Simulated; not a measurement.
# Zn_Ga in GaN (F-43m): charge-transition levels and formation energies

Wanted: the transition levels of a substitutional impurity in GaN (F-43m), from a cell of 54 host atoms with 1 Ga taken out and 1 Zn put in.

Program: an electronic-structure code. Level of theory: place-levels on r2SCAN runs: charge-transition levels and formation energies with image-charge correction and potential alignment at the atomic sites; PAW set soft_1. Results are calculated unless marked as measured.

### Step 1. The structure

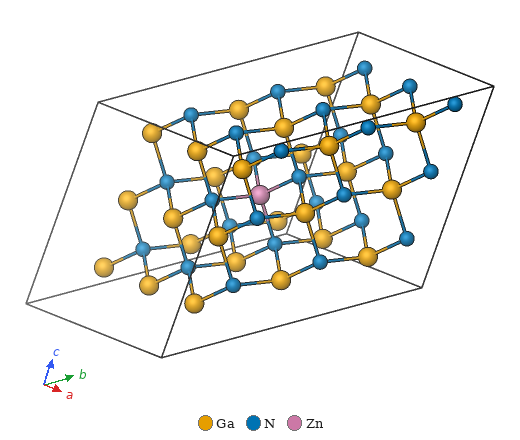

The cell as given, slightly off an axis (gallium orange, nitrogen blue, zinc pink).

The cell holds 54 atoms: 26 Ga, 27 N and 1 Zn. Its edges and angles: a = 9.542 Å, b = 9.542 Å, c = 9.542 Å, α = 60.0°, β = 60.0°, γ = 60.0°. It derives from GaN (space group F-43m). Nearest the centre at fractional (0.333, 0.667, 0.667): Zn35 at 0.00 Å, N30 at 1.95 Å, N18 at 1.95 Å, N34 at 1.95 Å, N36 at 1.95 Å, Ga33 at 3.18 Å, Ga51 at 3.18 Å, Ga29 at 3.18 Å.

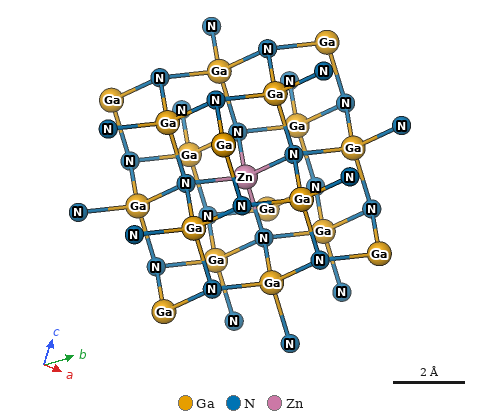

The atoms within 5 Å of the centre.

Structure file:

```xyz
54
Lattice="0.0000 6.7473 6.7473 6.7473 0.0000 6.7473 6.7473 6.7473 0.0000" Properties=species:S:1:pos:R:3 pbc="T T T"
Ga    0.0000    0.0000    0.0000
N     1.1245    1.1245    1.1245
Ga    2.2491    2.2491    0.0000
N     3.3736    3.3736    1.1245
Ga    4.4982    4.4982    0.0000
N     5.6227    5.6227    1.1245
Ga    2.2491    0.0000    2.2491
N     3.3736    1.1245    3.3736
Ga    4.4982    2.2491    2.2491
N     5.6227    3.3736    3.3736
Ga    6.7473    4.4982    2.2491
N     7.8718    5.6227    3.3736
Ga    4.4982    0.0000    4.4982
N     5.6227    1.1245    5.6227
Ga    6.7473    2.2491    4.4982
N     7.8718    3.3736    5.6227
Ga    8.9964    4.4982    4.4982
N    10.1209    5.6227    5.6227
Ga    0.0000    2.2491    2.2491
N     1.1245    3.3736    3.3736
Ga    2.2491    4.4982    2.2491
N     3.3736    5.6227    3.3736
Ga    4.4982    6.7473    2.2491
N     5.6227    7.8718    3.3736
Ga    2.2491    2.2491    4.4982
N     3.3736    3.3736    5.6227
Ga    4.4982    4.4982    4.4982
N     5.6227    5.6227    5.6227
Ga    6.7473    6.7473    4.4982
N     7.8718    7.8718    5.6227
Ga    4.4982    2.2491    6.7473
N     5.6227    3.3736    7.8718
Ga    6.7473    4.4982    6.7473
N     7.8718    5.6227    7.8718
Zn    8.9964    6.7473    6.7473
N    10.1209    7.8718    7.8718
Ga    0.0000    4.4982    4.4982
N     1.1245    5.6227    5.6227
Ga    2.2491    6.7473    4.4982
N     3.3736    7.8718    5.6227
Ga    4.4982    8.9964    4.4982
N     5.6227   10.1209    5.6227
Ga    2.2491    4.4982    6.7473
N     3.3736    5.6227    7.8718
Ga    4.4982    6.7473    6.7473
N     5.6227    7.8718    7.8718
Ga    6.7473    8.9964    6.7473
N     7.8718   10.1209    7.8718
Ga    4.4982    4.4982    8.9964
N     5.6227    5.6227   10.1209
Ga    6.7473    6.7473    8.9964
N     7.8718    7.8718   10.1209
Ga    8.9964    8.9964    8.9964
N    10.1209   10.1209   10.1209
```

Screening for the image-charge correction: ε∞ = 6.00, ε0 = 10.56, computed on the host (DFPT, PBEsol, on the r2SCAN cell), and a cell off the functional's own equilibrium shifts the ionic part.

The cell's shortest repeat is 9.5 Å.

### Step 2. Charge states

Levels follow from differences of total energies between charge states, each relaxed by itself.

Random displacements of about 0.05 Å break the site symmetry at the start, so that the relaxation can reach a distorted minimum if there is one. Forces are taken on a 2×2×2 shifted mesh. The cell holds 1 electron more than the neutral one, with a uniform background that keeps it neutral on the whole.

The sampling was tested on the host first: at the k-points planned (1x1x1 shifted 0.25 0.25 0.25) its energy lies 0.067 eV an atom from the dense-mesh value, so the final energies take a denser sampling.

One of the inputs; charge, spin and start change from state to state.

The input, qm1.relax/input.yaml:

```yaml
crystal:
  lattice:
    - [0.0, 6.74729083, 6.74729083]
    - [6.74729083, 0.0, 6.74729083]
    - [6.74729083, 6.74729083, 0.0]
  atoms:
    - { symbol: Ga, position: [0.0, 0.0, 0.0] }
    - { symbol: "N", position: [0.08333333, 0.08333333, 0.08333333] }
    - { symbol: Ga, position: [0.0, 0.0, 0.33333333] }
    - { symbol: "N", position: [0.08333333, 0.08333333, 0.41666667] }
    - { symbol: Ga, position: [0.0, 0.0, 0.66666667] }
    - { symbol: "N", position: [0.08333333, 0.08333333, 0.75] }
    - { symbol: Ga, position: [0.0, 0.33333333, 0.0] }
    - { symbol: "N", position: [0.08333333, 0.41666667, 0.08333333] }
    - { symbol: Ga, position: [0.0, 0.33333333, 0.33333333] }
    - { symbol: "N", position: [0.08333333, 0.41666667, 0.41666667] }
    - { symbol: Ga, position: [0.0, 0.33333333, 0.66666667] }
    - { symbol: "N", position: [0.08333333, 0.41666667, 0.75] }
    - { symbol: Ga, position: [0.0, 0.66666667, 0.0] }
    - { symbol: "N", position: [0.08333333, 0.75, 0.08333333] }
    - { symbol: Ga, position: [0.0, 0.66666667, 0.33333333] }
    - { symbol: "N", position: [0.08333333, 0.75, 0.41666667] }
    - { symbol: Ga, position: [0.0, 0.66666667, 0.66666667] }
    - { symbol: "N", position: [0.08333333, 0.75, 0.75] }
    - { symbol: Ga, position: [0.33333333, 0.0, 0.0] }
    - { symbol: "N", position: [0.41666667, 0.08333333, 0.08333333] }
    - { symbol: Ga, position: [0.33333333, 0.0, 0.33333333] }
    - { symbol: "N", position: [0.41666667, 0.08333333, 0.41666667] }
    - { symbol: Ga, position: [0.33333333, 0.0, 0.66666667] }
    - { symbol: "N", position: [0.41666667, 0.08333333, 0.75] }
    - { symbol: Ga, position: [0.33333333, 0.33333333, 0.0] }
    - { symbol: "N", position: [0.41666667, 0.41666667, 0.08333333] }
    - { symbol: Ga, position: [0.33333333, 0.33333333, 0.33333333] }
    - { symbol: "N", position: [0.41666667, 0.41666667, 0.41666667] }
    - { symbol: Ga, position: [0.33333333, 0.33333333, 0.66666667] }
    - { symbol: "N", position: [0.41666667, 0.41666667, 0.75] }
    - { symbol: Ga, position: [0.33333333, 0.66666667, 0.0] }
    - { symbol: "N", position: [0.41666667, 0.75, 0.08333333] }
    - { symbol: Ga, position: [0.33333333, 0.66666667, 0.33333333] }
    - { symbol: "N", position: [0.41666667, 0.75, 0.41666667] }
    - { symbol: Zn, position: [0.33333333, 0.66666667, 0.66666667] }
    - { symbol: "N", position: [0.41666667, 0.75, 0.75] }
    - { symbol: Ga, position: [0.66666667, 0.0, 0.0] }
    - { symbol: "N", position: [0.75, 0.08333333, 0.08333333] }
    - { symbol: Ga, position: [0.66666667, 0.0, 0.33333333] }
    - { symbol: "N", position: [0.75, 0.08333333, 0.41666667] }
    - { symbol: Ga, position: [0.66666667, 0.0, 0.66666667] }
    - { symbol: "N", position: [0.75, 0.08333333, 0.75] }
    - { symbol: Ga, position: [0.66666667, 0.33333333, 0.0] }
    - { symbol: "N", position: [0.75, 0.41666667, 0.08333333] }
    - { symbol: Ga, position: [0.66666667, 0.33333333, 0.33333333] }
    - { symbol: "N", position: [0.75, 0.41666667, 0.41666667] }
    - { symbol: Ga, position: [0.66666667, 0.33333333, 0.66666667] }
    - { symbol: "N", position: [0.75, 0.41666667, 0.75] }
    - { symbol: Ga, position: [0.66666667, 0.66666667, 0.0] }
    - { symbol: "N", position: [0.75, 0.75, 0.08333333] }
    - { symbol: Ga, position: [0.66666667, 0.66666667, 0.33333333] }
    - { symbol: "N", position: [0.75, 0.75, 0.41666667] }
    - { symbol: Ga, position: [0.66666667, 0.66666667, 0.66666667] }
    - { symbol: "N", position: [0.75, 0.75, 0.75] }
  host:
    repeats: [3, 3, 3]
    atoms:
      - { symbol: Ga, position: [0.0, 0.0, 0.0] }
      - { symbol: "N", position: [0.25, 0.25, 0.25] }
total_charge: -1
basis:
  ecutwfc: 500
  xc_grid: 2
hamiltonian:
  xc: r2scan
  pseudopotentials: { kind: paw, paw: { folder: soft_1 } }
kpoints:
  mp_grid: { grid: [2, 2, 2], shift: [0.5, 0.5, 0.5] }
scf:
  occupations: { method: fixed }
  max_iter: 80
output:
  forces: true
  charged_corrections:
    epsilon: 6.0
    static_epsilon: 10.56
    defect_position: [0.333333, 0.666667, 0.666667]
relax:
  f_tol: 0.02
  max_steps: 80
  random_displacement: { amplitude: 0.05, seed: 4348 }
checkpoint:
  write: "../qm1.relax.run"
  compress: false
  write_wavefunctions: true
  write_every: 100000
```

Command:

```sh
> dft run input.yaml --threads 4 --pin off --max-ram 15073MiB --backend cpu --events-out ev --progress --plain --runs-dir out
```

The run of this state that the levels use, under r2SCAN:

The input, qm1.point/input.yaml:

```yaml
crystal:
  checkpoint: "../qm1.relax.run"
  host: checkpoint
total_charge: -1
basis:
  ecutwfc: 500
  xc_grid: 2
hamiltonian:
  xc: r2scan
  pseudopotentials: { kind: paw, paw: { folder: soft_1 } }
kpoints:
  mp_grid: { grid: [2, 2, 2], shift: [0.5, 0.5, 0.5] }
scf:
  occupations: { method: fixed }
  max_iter: 80
output:
  forces: true
  eigenvalues: true
  charged_corrections:
    epsilon: 6.0
    static_epsilon: 10.56
    defect_position: [0.333333, 0.666667, 0.666667]
  eigenstates: { localisation: true }
  populations: true
  band_densities: [{ bands: [v1, v1] }, { bands: [c1, c1] }]
  write_density: true
  write_potential: true
  volumetric_format: npy
checkpoint:
  read: "../qm1.relax.run"
  write: "../qm1.point.run"
  compress: false
  write_wavefunctions: false
  write_every: 100000
```

Relaxations under r2SCAN at a 2×2×2 shifted mesh; times on 4 threads of Arm Neoverse V1, shared host:

| charge | moment (μB) | occupations | outcome | steps | largest displacement against the far atoms (Å) | time |
| --- | --- | --- | --- | --- | --- | --- |
| −1 | 0 | fixed | converged | 4 | 0.06 | 4.9 min |
| 0 | 1 | fixed | converged | 9 | 0.06 | 22 min |
| +1 | 0 | fixed | converged | 5 | 0.06 | 9.3 min |
| +1 | 2 | fixed | converged | 4 | 0.06 | 11 min |

Single points under r2SCAN at a 2×2×2 shifted mesh; times on 4 threads of Arm Neoverse V1, shared host:

| charge | moment (μB) | occupations | outcome | time |
| --- | --- | --- | --- | --- |
| −1 | 0 | fixed | converged | 58 s |
| 0 | 1 | fixed | converged | 2.1 min |
| +1 | 0 | fixed | converged | 75 s |
| +1 | 2 | fixed | converged | 2.3 min |

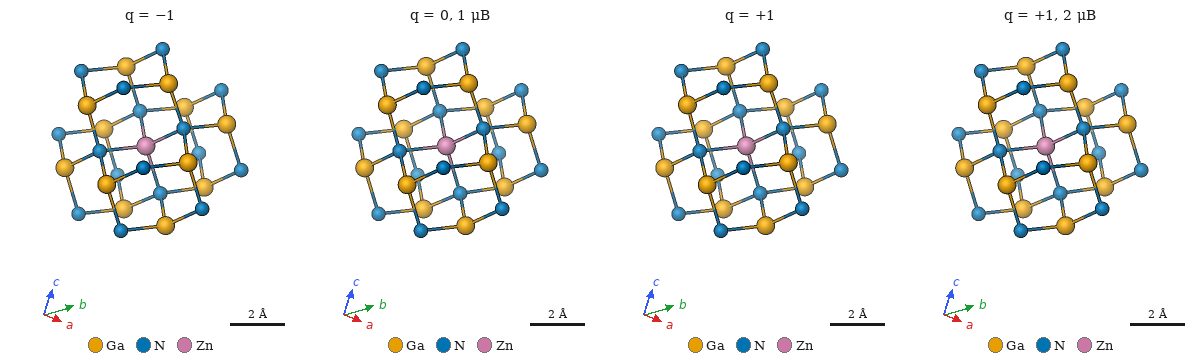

The structures near the centre after relaxation with r2SCAN, by charge.

Distances (Å) from Zn35 to the nearest atoms after relaxation with r2SCAN:

| charge | moment (μB) | 1. | 2. | 3. | 4. | 5. | 6. |
| --- | --- | --- | --- | --- | --- | --- | --- |
| −1 | 0 | N 2.01 | N 2.01 | N 2.01 | N 2.01 | Ga 3.17 | Ga 3.17 |
| 0 | 1 | N 1.98 | N 2.01 | N 2.01 | N 2.02 | Ga 3.16 | Ga 3.16 |
| +1 | 0 | N 1.97 | N 2.01 | N 2.01 | N 2.01 | Ga 3.16 | Ga 3.16 |
| +1 | 2 | N 2.00 | N 2.00 | N 2.00 | N 2.01 | Ga 3.17 | Ga 3.18 |

### Step 3. Levels against the band edges, r2SCAN

A charged cell interacts with its images and the background, and its potential has another zero than the host's. place-levels removes the first by a point-charge model, screened by the static dielectric constant since the ions have relaxed around the charge, and the second by comparing potentials at atoms far from the defect.

The host is a run of the defect-free crystal in the same cutoffs, grids and k-points, so that basis and sampling errors cancel in part in the differences. The host is run in a cell of 2 atoms on a matching mesh. Its band edges are searched through the zone by a band path, so the gap is smaller than, or equal to, that on the mesh. Chemical potentials are energies per atom of Ga (alpha-Ga (Cmce)) and Zn (hcp), run with the same functional and cutoff.

The input, levels.point.yaml:

```yaml
host:
  run: host.point.run
states: [qm1.point.run, q0_M1.point.run, qp1.point.run, qp1_M2.point.run]
geometry_from:
  qm1.point.run: qm1.relax.run
  q0_M1.point.run: q0_M1.relax.run
  qp1.point.run: qp1.relax.run
  qp1_M2.point.run: qp1_M2.relax.run
  host.point.run: host.relax.run
chemical_potentials:
  Ga:
    energy: -3790.270342
    dataset: <sha256 of the dataset>
  Zn:
    energy: -3325.676395
    dataset: "<sha256 of the dataset>"
epsilon: 6.0
static_epsilon: 10.56
vertical:
  - { from: qm1.point.run, to: qm1.point_neutral.run }
  - { from: qp1.point.run, to: qp1.point_neutral.run }
  - { from: qp1_M2.point.run, to: qp1_M2.point_neutral.run }
```

Command:

```sh
> dft place-levels levels.point.yaml -- --threads 4 --pin off --max-ram 15073MiB
```

Numbers of over 12 decimals in the logs are rounded to 6 here.

Log:

```text
[... repeated set-up lines and file paths are left out, and long positions are rounded to six places ...]
(+1/0) 0.000 eV above the valence edge (-0.167 eV without the band-filling correction), 2.168 eV under the conduction edge
(0/-1) 0.277 eV above the valence edge, 1.892 eV under the conduction edge
formation energy of charge +1: +2.607 eV with the Fermi level at the valence edge
formation energy of charge 0: +2.607 eV with the Fermi level at the valence edge
formation energy of charge -1: +2.884 eV with the Fermi level at the valence edge
vertical -1 to 0: no energy, since no alignment is typed
  the change from vertical[0].from (qm1.point.run) to vertical[0].to (qm1.point_neutral.run): by its potential at epsilon 6 it stands at 0.391 0.735 0.734, with an rms radius of about 3.2 Å (1.9 1.8 1.8 Å across the planes of the cell's vectors); [...]
vertical +1 to 0: no energy, since no alignment is typed
  the change from vertical[1].from (qp1.point.run) to vertical[1].to (qp1.point_neutral.run): by its potential at epsilon 6 it stands at 0.415 0.750 0.735, with an rms radius of about 4.2 Å (2.3 2.3 2.7 Å across the planes of the cell's vectors); [...]
vertical +1 to 0: no energy, since no alignment is typed
  the change from vertical[2].from (qp1_M2.point.run) to vertical[2].to (qp1_M2.point_neutral.run): by its potential at epsilon 6 it stands at 0.413 0.747 0.743, with an rms radius of about 2.8 Å (1.5 1.6 1.7 Å across the planes of the cell's vectors); [...]
  edges by r2scan, gap 2.168 eV; the host is sampled to repeats of 19.08 Å
  the defect's cells are sampled to repeats of 19.08 Å, like sampling
  charge +1: -112304.2400 eV with its correction of +0.021 eV, at epsilon 10.56, aligned at sites: -0.2103 eV, mean over 19 atomic sites at or beyond 4.77 Å from the defect at [0.3333, 0.6667, 0.6667], with +0.000000 for the charge's moments and without [...]
  charge 0: +0.000 eV for its dipole among its images, +0.020 omitted
  charge -1: -112285.2313 eV with its correction of +0.264 eV, at epsilon 10.56, aligned at sites: -0.0321 eV, mean over 19 atomic sites at or beyond 4.77 Å from the defect at [0.3333, 0.6667, 0.6667], with +0.000000 for the charge's moments and without [...]
  charge +1: states[2] (qp1.point.run) stands 0.034 eV higher, with a moment of 0.00 μB against 2.00
  of states[3] (qp1_M2.point.run): it parts from the run at its places by a charge that spreads by about 1.7 Å along one vector (1.3 Å or more is wide), by its potential at epsilon 6, taken for that of held ions (one typed too small widens it), where the cell [...]
  of states[1] (q0_M1.point.run): band_overlap_at_count; stability_check_not_made; of the run under geometry_from: band_overlap_at_count
  of states[0] (qm1.point.run): it parts from the run at its places by a charge that spreads by about 1.9 Å along one vector (1.3 Å or more is wide), by its potential at epsilon 6, taken for that of held ions (one typed too small widens it), where the cell [...]
  of states[2] (qp1.point.run): it parts from the run at its places by a charge that spreads by about 2.7 Å along one vector (1.3 Å or more is wide), by its potential at epsilon 6, taken for that of held ions (one typed too small widens it), where the cell [...]
  of vertical[0].from (qm1.point.run): it parts from the run at its places by a charge that spreads by about 1.9 Å along one vector (1.3 Å or more is wide), by its potential at epsilon 6, taken for that of held ions (one typed too small widens it), where the [...]
  of vertical[0].to (qm1.point_neutral.run): band_overlap_at_count; stability_check_not_made
  of vertical[1].from (qp1.point.run): band_overlap_at_count; unresolved_pair_at_count; of the run under geometry_from: band_overlap_at_count; of the run under geometry_from: unresolved_pair_at_count; [...]
  of vertical[1].to (qp1.point_neutral.run): band_overlap_at_count; stability_check_not_made
  of vertical[2].from (qp1_M2.point.run): stability_check_not_made; [...]
  of vertical[2].to (qp1_M2.point_neutral.run): it set out from the moments of a save, which an earlier run chose (saved_moments_taken); band_overlap_at_count; stability_check_not_made
```

Elapsed: 0.41 s, on 4 threads of Arm Neoverse V1, shared host.

Levels between the charges placed, in eV above the valence top:

|  | gap (eV) | (+1/0) | (0/−1) |
| --- | --- | --- | --- |
| r2SCAN | 2.17 | 0.00 | 0.28 |

Corrections by state:

| charge | moment (μB) | image terms and alignment (eV) | band filling (eV) | ε used | over the lowest of its charge, as the program ranks them, band filling apart (eV) |
| --- | --- | --- | --- | --- | --- |
| +1 | 2.0 | 0.021 | -0.167 | 10.56 | 0.000 |
| 0 | 1.0 | 0.000 | - | - | 0.000 |
| −1 | 0.0 | 0.264 | - | 10.56 | 0.000 |
| +1 | 0.0 | -0.003 | - | 10.56 | 0.034 |

The charged structures listed were also run neutral, and place-levels reads from each pair, by the potential or the spins, how wide the charge is by which they differ; that can be the carrier of either run.

| charge | rms radius (Å) | spread where it is widest against the cell (Å) | wide from (Å) | reading |
| --- | --- | --- | --- | --- |
| +1 | 2.8 | 1.74 | 1.35 | wide |
| −1 | 3.2 | 1.94 | 1.35 | wide |

The neutral runs of these pairs need not share the spin of the lowest neutral state, and very wide values only mean spread over the cell.

From the program's caveats on the states, each cut to its opening words:

- charge +1 (2 μB): it parts from the run at its places by a charge that spreads by about 1.7 Å along one vector (1.3 Å or more is wide), by its potential at epsilon 6, taken for [...]
- charge +1 (2 μB): a band-filling correction moves a carrier to the host's band edge, which changes its energy by -0.167 eV
- charge +1 (2 μB): its alignment with the host at atomic sites is doubtful: the mean over the far sites moves by -0.1137 eV from their farther parts to their nearer, more than [...]
- charge +1 (2 μB), 0 (1 μB): flagged: stability check not made
- charge 0 (1 μB), +1: filled levels lie above empty ones at the fixed electron count
- charge −1: it parts from the run at its places by a charge that spreads by about 1.9 Å along one vector (1.3 Å or more is wide), by its potential at epsilon 6, taken for [...]
- charge −1: its alignment with the host at atomic sites is doubtful: the mean over the far sites moves by +0.1319 eV from their farther parts to their nearer, more than [...]
- charge +1: it parts from the run at its places by a charge that spreads by about 2.7 Å along one vector (1.3 Å or more is wide), by its potential at epsilon 6, taken for [...]
- charge +1: flagged: unresolved pair at count

Chemical potentials of the elements' reference phases, run alike. Formation energies (elemental references), with the Fermi level at the valence top and at the conduction bottom (gap 2.17 eV):

| charge | at valence top (eV) | at conduction bottom (eV) | correction included (eV) |
| --- | --- | --- | --- |
| +1 | 2.61 | 4.78 | -0.15 |
| 0 | 2.61 | 2.61 | 0.00 |
| −1 | 2.88 | 0.72 | 0.26 |

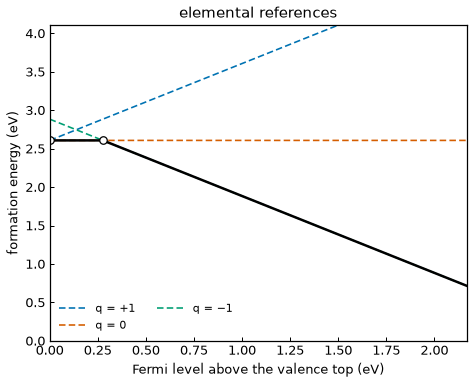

Formation energy against Fermi level; the thick line follows the lowest charge state and circles mark the transition levels.

The charge transition levels (eV, zero at the valence-band top of the host):

|  | conduction bottom | valence top |
| --- | --- | --- |
| Zn_Ga | 2.17 | 0.00 |

|  | level | energy (eV) |
| --- | --- | --- |
| Zn_Ga | (+1/0) | 0.00 |
| Zn_Ga | (0/−1) | 0.28 |

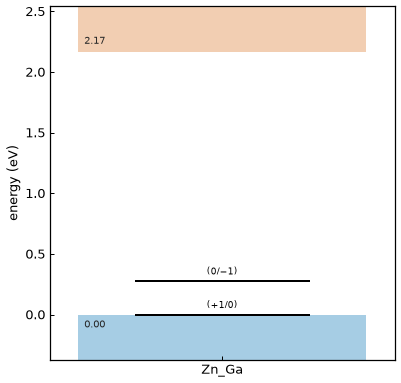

Charge transition levels. Shaded: valence and conduction bands.

### Step 4. Outcome

```
gap of the host                                                             : 2.17 eV (r2SCAN)
level (plus 1/0)                                                            : 0.00 eV above the valence top (-0.17 eV above the valence top without the band-filling term)
level (0/minus 1)                                                           : 0.28 eV above the valence top
lowest of the charges placed, just above the valence top (0.02 eV)          : 0
lowest of the charges placed, just below the conduction bottom (0.02 eV)    : −1
lowest formation energy at mid-gap of the charges run, elemental references : 1.80 eV
```

Of the charges placed (−1, 0 and +1), the lowest changes at 0.28 eV (0/−1) above the valence top, in a gap of 2.17 eV. Charges below −1 were not placed, so these runs say nothing of levels that involve them. States placed: +1 at 2 μB and 0 μB; 0 at 1 μB; −1 at 0 μB. Other spin states or structures, where not listed, weren't placed. The program finds carriers beyond a band edge of the host and adds a band-filling term at charge +1 (-0.17 eV); steps to such a charge show no bound level, and a defect level inside a band would be read the same way. Zn is taken at its element; compounds, which aren't counted here, bound the chemical potentials and would shift these formation energies. The program doubts the alignment of potentials for at least one state, a sign that the cell is small. Keep in mind: r2SCAN makes the gap too small and tends to spread out bound carriers; where a gas molecule sets a chemical potential or the host's formation energy, its binding is uncorrected.

[Logs are printed without paths, hosts, clocks, repeated set-up lines and the standing remarks that a program may print on its own settings, such as how far it seeks lower states.]

[Hosts, paths, dates, database ids (printed as entryN), source tags and the programs' standing remarks are cut or masked in the printed files.]

[Where a table of states has a column of steps, it counts the stored structures, which are thinned; the runs took as many ionic steps or more.]

[A defect's name tells the site on which it was built; relaxed atoms can leave that site.]

[For some hosts the program warned that the k-mesh of the response run may be too coarse for force constants and the static dielectric constant; such warnings are not shown here.]
